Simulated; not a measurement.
Single-point calculation, with input and output: Cu₂Sb

- system: Cu₂Sb (P4/nmm, 6 atoms in the cell)
- method: DFT, PBE, plane waves, PAW, no spin polarisation

The structure derives from an entry of the Crystallography Open Database. Some settings of this run were made unusual or wrong on purpose. Figures and captions count atoms from 1; the log counts them from 0 in places.

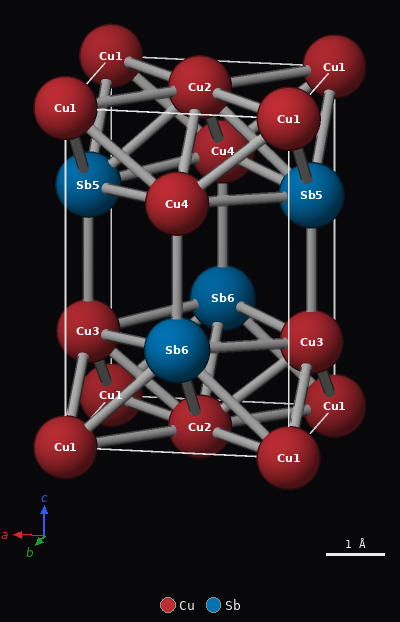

The input geometry (ball-and-stick view of the cell of the calculation, seen at an oblique angle; atoms are numbered from 1 in the order of the input). An atom can appear more than once, as a periodic image.

### Input
```yaml
crystal:
  lattice:
    - [3.986891191397, 0.0, 0.0]
    - [0.0, 3.986891191397, 0.0]
    - [0.0, 0.0, 6.106622185273]
  atoms:
    - { symbol: Cu, position: [-3.392207748553e-36, -2.041606515333e-37, 0.0] }
    - { symbol: Cu, position: [0.5, 0.5, 0.0] }
    - { symbol: Cu, position: [5.653679580922e-37, 0.5, 0.2660896547436] }
    - { symbol: Cu, position: [0.5, 2.669793135435e-37, 0.7339103452564] }
    - { symbol: Sb, position: [1.696103874276e-36, 0.5, 0.6976527620832] }
    - { symbol: Sb, position: [0.5, -5.810726235947e-37, 0.3023472379168] }
basis:
  ecutwfc: 420
  ecutrho_ratio: 4
kpoints:
  mp_grid: { grid: [6, 6, 4] }
hamiltonian:
  xc: pbe
scf:
  occupations: { method: fixed }
  max_iter: 60
output:
  forces: true
  stress: true
```

Machine: 4 threads of Arm Neoverse V2, 24 GiB of memory available, shared host.

Command:
```bash
dft run input.yaml --threads 4 --pin off --max-ram 8192MiB --backend cpu --events-out ev --progress --plain --runs-dir out
```

### Log
```
Engine: dft, aarch64-unknown-linux-gnu
Pseudopotentials: kind: paw
Pseudopotential: Cu, paw, valence charge 19, recommended cutoff 420 eV (normal), Cu.paw
Pseudopotential: Sb, paw, valence charge 15, recommended cutoff 420 eV (normal), Sb.paw
Functional definition: PBE
  parameter kappa = 0.804
  parameter beta = 0.06672455060314922
  exchange = pbe_x(kappa = kappa, mu = beta*pi^2/3)
  correlation = pbe_c(beta = beta)
Crystal: 6 atoms, lattice volume = 97.067 Å³
Basis set: ecut = 420 eV, 1901 PW (Γ), exchange–correlation on 54×54×90 points (8 copies of the dense FFT grid, shifted against one another)
Bands: 64, of which v1, the nominal top of the filled ones, is band 53 counted from 1 (52 counted from 0)
Symmetry: 16 space group operations
Space group: P4/nmm (ITA 129), of the structure as read, at distance tolerance 4.6e-5 Å
k-points: 30 of 144
Non-local potential: Cu, projectors of the file, l = 0: 3, l = 1: 2, l = 2: 3, l = 3: 1
Non-local potential: Sb, projectors of the file, l = 0: 2, l = 1: 2, l = 2: 2, l = 3: 2
PAW form: soft (Blöchl's): semilocal exchange-correlation on the pseudo side does not see the compensation charge
PAW one-centre angular grid: Cu, 590 points (default); XC on 64 Gauss nodes
PAW one-centre angular grid: Sb, 590 points (default); XC on 64 Gauss nodes
Initial density: superposition of atomic densities (neutral atoms: chi_scale 0, normalization atom), corrected by the library's trained network
Initial wavefunctions: pseudopotential atomic-orbital guess
Functional: x = pbe(κ = 0.804, μ = 0.2195149727645171), c = pbe(β = 0.06672455060314922)
SCF iter   1: F=—  HF=-39468.476370 eV  |F-HF|=—  |Δ(HF+E_count)|=         —  Δρ=9.87e-3  dr2=1.29e-1  ethr=1.77e-3  ⟨swp⟩=5.0  Hψ=6029  notcnv=0  defer=258
preconditioner: auto → Resta (q_TF=auto, 2.769 Å⁻¹)  ε∞=5.1  [insulator: Δε(μ)=0.000 eV  Ē_g=15.920 eV  n_scr=36 (ndim 8)  ℏωp=32.4 eV  f_vac=0.007  ε∞_Penn≈5.1]
SCF iter   2: F=—  HF=-39468.478334 eV  |F-HF|=—  |Δ(HF+E_count)|=   1.96e-3  Δρ=1.34e-2  dr2=1.14e-1  ethr=1.22e-4  ⟨swp⟩=2.2  Hψ=2935  notcnv=0  defer=260
SCF iter   3: F=—  HF=-39468.461688 eV  |F-HF|=—  |Δ(HF+E_count)|=   1.66e-2  Δρ=5.21e-3  dr2=2.37e-2  ethr=1.07e-4  ⟨swp⟩=2.1  Hψ=2572  notcnv=0  defer=258
SCF iter   4: F=—  HF=-39468.459025 eV  |F-HF|=—  |Δ(HF+E_count)|=   2.66e-3  Δρ=1.90e-3  dr2=3.20e-3  ethr=2.24e-5  ⟨swp⟩=2.0  Hψ=2347  notcnv=0  defer=258
SCF iter   5: F=—  HF=-39468.458369 eV  |F-HF|=—  |Δ(HF+E_count)|=   6.56e-4  Δρ=4.27e-4  dr2=1.47e-4  ethr=3.02e-6  ⟨swp⟩=2.0  Hψ=2553  notcnv=0  defer=258
SCF iter   6: F=—  HF=-39468.458364 eV  |F-HF|=—  |Δ(HF+E_count)|=   4.98e-6  Δρ=2.38e-4  dr2=5.84e-5  ethr=1.39e-7  ⟨swp⟩=2.0  Hψ=2702  notcnv=0  defer=117
SCF iter   7: F=—  HF=-39468.458378 eV  |F-HF|=—  |Δ(HF+E_count)|=   1.40e-5  Δρ=3.77e-5  dr2=8.67e-7  ethr=5.51e-8  ⟨swp⟩=1.7  Hψ=1981  notcnv=0  defer=114
SCF iter   8: F=—  HF=-39468.458379 eV  |F-HF|=—  |Δ(HF+E_count)|=   6.30e-7  Δρ=1.36e-5  dr2=1.24e-7  ethr=8.18e-10  ⟨swp⟩=2.0  Hψ=2617  notcnv=0  defer=114
SCF iter   9: F=-39468.458379 eV  HF=-39468.458379 eV  |F-HF|=1.31e-8  |Δ(HF+E_count)|=   2.58e-7  Δρ=4.16e-6  dr2=2.14e-8  ethr=9.43e-11  ⟨swp⟩=11.3  Hψ=9043  notcnv=0
WARN: a fill by count may have filled part of one level: at k-index 20 the highest filled band, 15.229605 eV, and the lowest empty band, 15.229605 eV, stand 1.776e-15 eV apart, within the solve's uncertainty, 3.162e-4 eV. If they are one level, whatever splits it, however little, can move the result. A smearing (`scf.occupations.method` with a `width`) well over the split that the run's distortions make, where the deck can take one, can fill the level evenly. On an open shell (a free atom, a radical) an even fill, a smearing's or one that the run's symmetry operations hold, can lie tenths of an eV above a state that splits the level, and an energy difference taken against it is then off by as much. To look for that state on an open shell, re-run with `crystal.symmetry.detect: false`, without `crystal.symmetry.time_reversal: true` (on a non-collinear deck from a starting moment too), where the deck allows it, and compare the energies; that run can end on one of several states, or fail to converge. If the gap is true, a tighter SCF threshold (`scf.convergence.dr2_threshold`, or `saddle.dr2_threshold`, `phonons.dr2_threshold` by `fd` or `hamiltonian.hubbard.lr.dr2_threshold` where that key governs the SCF) lowers that uncertainty; where it stays it is the eigensolver's: a larger `scf.n_extra_bands` or, on support functions, `scf.eigensolver.kind: davidson` lowers it. See `scf.occupations.method`, Limitations, in the input reference
SCF 1 converged in 9 iterations: F = -39468.458379 eV  dr2 = 2.14e-8
  greatest PAW one-centre occupation: 1.000 electrons in one spin orbital (limit 2), on the Cu atom at site 3 (counted from 0), in its partial waves of l = 0
SCF converged after 9 iterations
Free energy (F): -39468.458379 eV
Harris-Foulkes:  -39468.458379 eV  (|F-HF|=1.31e-8)
Internal energy: -39468.458379 eV  (E = F + TS)
E sigma→0 (E₀):  -39468.458379 eV
Fermi energy:    16.338611 eV
--- Per-component energies (eV) ---
  E_band       = -1803.442189
  E_kinetic    = 1617.331853
  E_local      = -22160.778894  (includes V_loc(G=0)·N_el)
  E_nonlocal   = 2295.121675
  E_hartree    = 9957.603599
  E_xc         = -635.692645
  E_vxc        = -655.764492  (∫ρ·V_xc dr)
  E_paw        = -15812.342811  (= ΣΔE_a)
  E_vpaw       = -2814.540414  (= ΣTr[D̂ρ^β])
  E_aug_tail   = 0.001095  (compensation charges beyond the density's cutoff)
  E_ewald      = -14729.702250
  E_smearing   = -0.000000  (= −TS)
  E_closure    = 0.000000  (closes the sum)
  Σ components = -39468.458379   (vs F -39468.458379, Δ=0.00e0)
--- Forces (eV/Å), atoms counted from 1 ---
  atom   1  Cu    -0.00000000     0.00000000     0.00000000
  atom   2  Cu     0.00000000     0.00000000    -0.00000000
  atom   3  Cu     0.00000000     0.00000000     0.01699916
  atom   4  Cu    -0.00000000     0.00000000    -0.01699916
  atom   5  Sb    -0.00000000     0.00000000    -0.32906310
  atom   6  Sb     0.00000000     0.00000000     0.32906310
  max |Σ_I F_I| component: 5.55e-17 eV/Å
--- Stress (GPa, compression-positive) ---
        4.708758       0.000000      -0.000000
        0.000000       4.708758      -0.000000
       -0.000000      -0.000000       6.182347
  P = ⅓ Tr σ = 5.2000 GPa (52.000 kbar)
--- Band table (eV; the first three rows and the last of 30) ---
  k-point 0: bands = ["-98.3872", "-98.3851", "-97.9027", "-97.9027", "-55.7841", "-55.7807", "-55.7547", "-55.7547", "-55.7388", "-55.7388", "-55.2913", "-55.2913", "-55.2910", "-55.2910", "-55.2735", "-55.2727", "-14.1231", "-14.1162", "-14.1148", "-14.1079", "-14.1058", "-14.1058", "-14.1056", "-14.0980", "-14.0888", "-14.0888", "2.6613", "5.0715", "8.2420", "10.1399", "10.4276", "10.4276", "10.5725", "10.7423", "10.8553", "11.2541", "11.2541", "11.5017", "11.8674", "11.9217", "11.9217", "12.0213", "12.0456", "12.0735", "12.2439", "12.2439", "12.3084", "12.3200", "12.3484", "12.5572", "12.5572", "13.9379", "16.3133", "16.3133", "16.6543", "17.6686", "18.0069", "19.6619", "19.6619", "20.1929", "20.7348", "21.6636", "22.5836", "22.5836"]
  k-point 1: bands = ["-98.3872", "-98.3851", "-97.9027", "-97.9026", "-55.7841", "-55.7807", "-55.7547", "-55.7547", "-55.7388", "-55.7388", "-55.2913", "-55.2913", "-55.2910", "-55.2910", "-55.2734", "-55.2727", "-14.1226", "-14.1160", "-14.1153", "-14.1078", "-14.1058", "-14.1054", "-14.1054", "-14.0977", "-14.0892", "-14.0892", "2.8908", "4.4985", "8.7352", "10.0320", "10.4212", "10.4212", "10.5754", "10.7849", "11.1070", "11.2993", "11.2993", "11.4519", "11.8397", "11.8397", "11.8409", "11.8953", "11.9154", "11.9154", "12.0617", "12.0690", "12.3200", "12.3237", "12.5555", "13.2091", "13.2091", "13.7938", "15.6408", "15.6408", "16.3776", "18.1234", "18.3894", "18.9522", "19.4485", "20.3929", "20.3929", "22.8847", "23.0406", "23.0406"]
  k-point 2: bands = ["-98.3872", "-98.3851", "-97.9027", "-97.9027", "-55.7842", "-55.7807", "-55.7547", "-55.7547", "-55.7388", "-55.7388", "-55.2913", "-55.2913", "-55.2910", "-55.2910", "-55.2734", "-55.2728", "-14.1221", "-14.1158", "-14.1158", "-14.1078", "-14.1060", "-14.1050", "-14.1050", "-14.0975", "-14.0897", "-14.0897", "3.4481", "3.6737", "9.4836", "9.4965", "10.4150", "10.4150", "10.5784", "10.8350", "11.3502", "11.3502", "11.3944", "11.4809", "11.7084", "11.7171", "11.7171", "11.8184", "11.8184", "11.8189", "12.0522", "12.0880", "12.3200", "12.3369", "13.2948", "13.2971", "13.9468", "13.9468", "14.7805", "14.7805", "16.4998", "16.8770", "18.3515", "18.8726", "19.9032", "21.2246", "21.2246", "23.2086", "23.2086", "24.2576"]
  k-point 29: bands = ["-98.3861", "-98.3861", "-97.9027", "-97.9027", "-55.7828", "-55.7828", "-55.7564", "-55.7564", "-55.7372", "-55.7372", "-55.2917", "-55.2917", "-55.2910", "-55.2910", "-55.2726", "-55.2726", "-14.1189", "-14.1189", "-14.1096", "-14.1096", "-14.1002", "-14.1002", "-14.0947", "-14.0947", "-14.0911", "-14.0911", "5.4418", "5.4418", "9.1085", "9.1085", "10.0191", "10.0191", "10.1955", "10.1955", "10.8472", "10.8472", "11.0502", "11.0502", "11.3317", "11.3317", "11.3943", "11.3943", "12.1208", "12.1208", "12.1365", "12.1365", "12.3326", "12.3326", "12.3602", "12.3602", "12.3767", "12.3767", "12.8915", "12.8915", "18.1015", "18.1015", "18.9601", "18.9601", "19.7169", "19.7169", "20.4654", "20.4654", "26.9192", "26.9192"]
```

### What the run reported

| quantity | value |
| --- | --- |
| outcome | converged |
| space group (tolerance 0.01 Å) | P4/nmm (129) |
| electrons treated | 106 |
| free energy | −39468.4584 eV |
| Fermi energy | 16.339 eV |
| pressure | 5.20 GPa |
| largest force (length of the vector) | 0.329 eV/Å |
| wall time | 3.3 s (CPU time 12 s) |
| peak memory | 0.5 GiB |

The input was spoiled on purpose: fixed occupations whatever the gap (`scf.occupations`). Fixed occupations are valid only where a gap stays open. The run converged all the same; its numbers are those of the faulty input and shouldn't be used. Notes on the run: filled and empty bands overlap.
